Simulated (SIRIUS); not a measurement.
System: Li2S.

Input file:

```
{
  "control": {
    "processing_unit": "cpu",
    "std_evp_solver_name": "lapack",
    "gen_evp_solver_name": "lapack",
    "verbosity": 2,
    "print_forces": true,
    "ortho_rf": true,
    "use_second_variation": true,
    "rmt_max": 3.0,
    "num_bands_to_print": 17,
    "save_wf": true
  },
  "parameters": {
    "electronic_structure_method": "full_potential_lapwlo",
    "xc_functionals": ["XC_GGA_X_PBE_SOL", "XC_GGA_C_PBE_SOL"],
    "core_relativity": "dirac",
    "valence_relativity": "iora",
    "num_fv_states": 17,
    "smearing": "fermi_dirac",
    "smearing_width": 0.0018374661,
    "pw_cutoff": 20,
    "gk_cutoff": 3.41,
    "lmax_apw": 10,
    "lmax_rho": 8,
    "lmax_pot": 8,
    "num_mag_dims": 0,
    "auto_rmt": 0,
    "ngridk": [8, 8, 8],
    "shiftk": [0, 0, 0],
    "num_dft_iter": 80,
    "energy_tol": 1e-07,
    "density_tol": 1e-05,
    "use_symmetry": true
  },
  "settings": {"tol_ne": 1e-10},
  "iterative_solver": {"type": "exact"},
  "mixer": {"type": "anderson", "beta": 0.5, "max_history": 8},
  "unit_cell": {
    "lattice_vectors": [[0.0, 5.3753259615, 5.3753259615], [5.3753259615, 0.0, 5.3753259615], [5.3753259615, 5.3753259615, 0.0]],
    "atom_types": ["Li", "S"],
    "atom_files": {"Li": "Li.json", "S": "S.json"},
    "atoms": {
      "Li": [[0.737352, 0.74867, 0.749246], [0.248476, 0.258259, 0.244794]],
      "S": [[0.000306, -0.00402, 0.015719]]
    }
  }
}
```

Command:

```sh
OMP_NUM_THREADS=1 sirius.scf --input=sirius_start.json --output=start.json
OMP_NUM_THREADS=1 sirius.scf --input=sirius.json --output=output.json --task=1
```

Below, planes, directions and counts refer to the conventional cell (a = 4.02 Å, b = 4.02 Å, c = 4.02 Å, α = 60.00°, β = 60.00°, γ = 60.00°).

Space group P1.

Theory: SIRIUS 7.12.0, Kohn-Sham DFT of a periodic cell, PBEsol, all-electron FP-LAPW.

> What will maps of the electron density show?

Li–S (2.41 Å): ρ is about 0.32 e/Å³ halfway.
Li–S (2.47 Å): the density is about 0.29 e/Å³ at the midpoint.
Li–S (2.53 Å): the density is about 0.26 e/Å³ at the midpoint.

> Does the calculation give a band gap?

It is gapped, with a Kohn–Sham gap of 3.2 eV on the k-point mesh (the band edges may lie off the mesh, which would make the gap smaller).

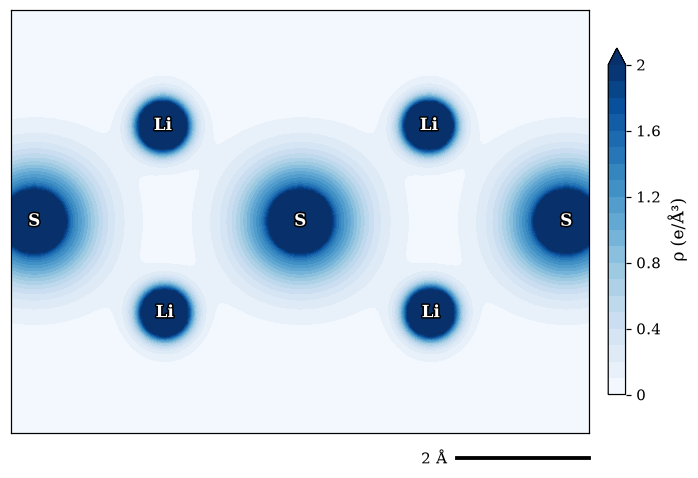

Computed electron density on the (11̄0) plane of the conventional cell. 

The calculation treats all electrons.

The PBEsol single point behind this (3 atoms in its input) took 2.9 min of wall time on one thread of Arm Neoverse V2. The host was shared, so the time is rough.
